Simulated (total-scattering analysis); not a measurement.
# Disordered 55GeO₂–17CaO–28Al₂O₃ (mol %): G(r) peak by peak

999 atoms of disordered 55GeO₂–17CaO–28Al₂O₃ (mol %) at 900 K were simulated by classical molecular dynamics, Morse and Coulomb pair potential with partial charges (Pedone, Malavasi, Menziani, Cormack and Segre, J. Phys. Chem. B 110, 11780 (2006)). The density is 3.63 g/cm³. All curves are averages over 8.0 ps. How it was made: 999 atoms placed at random at 3.26 g/cm³, melted at 4000 K for 8 ps, cooled at 100 K/ps.

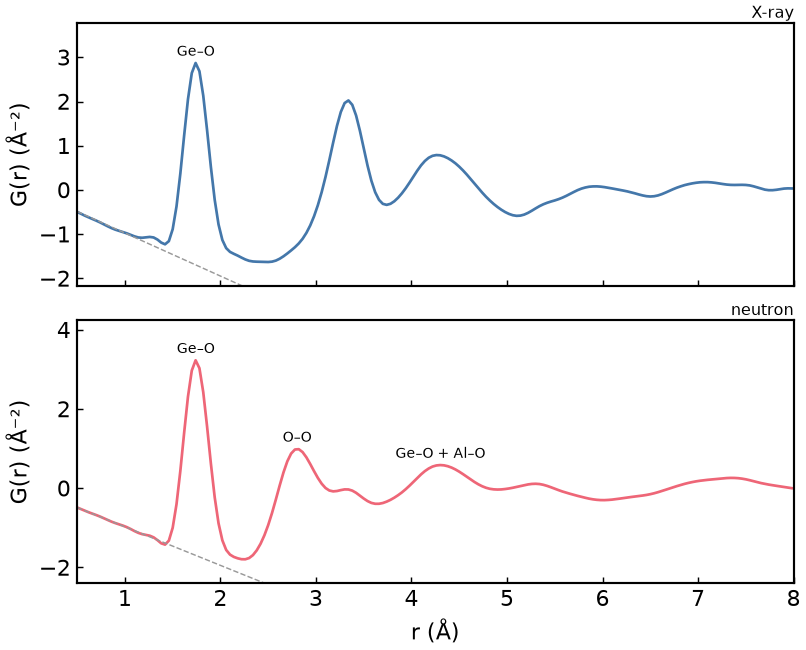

In the X-ray curve the peak at 1.74 Å comes mainly from Ge–O pairs. In the neutron curve the peak at 1.74 Å comes mainly from Ge–O pairs, that at 2.80 Å from O–O pairs and that at 4.30 Å from Ge–O and Al–O pairs together. X-rays bring out Ge–Ge (15 % of their weight at Q = 0, 5 % for neutrons), neutrons O–O (40 % against 14 %). At small r no two atoms meet, and G(r) follows −4πρ₀r (dashed) with ρ₀ = 0.0775 atoms per Å³. Measured curves are checked by that slope. The curves include the broadening of a measurement up to Q = 22 Å⁻¹ with a Lorch window.

Cost of the run (LAMMPS, dynamics of 43113 steps in all, Ca49Al166Ge162O622, 999 atoms): 4.3 min of wall time on 1 thread of Arm Neoverse V1, shared host.
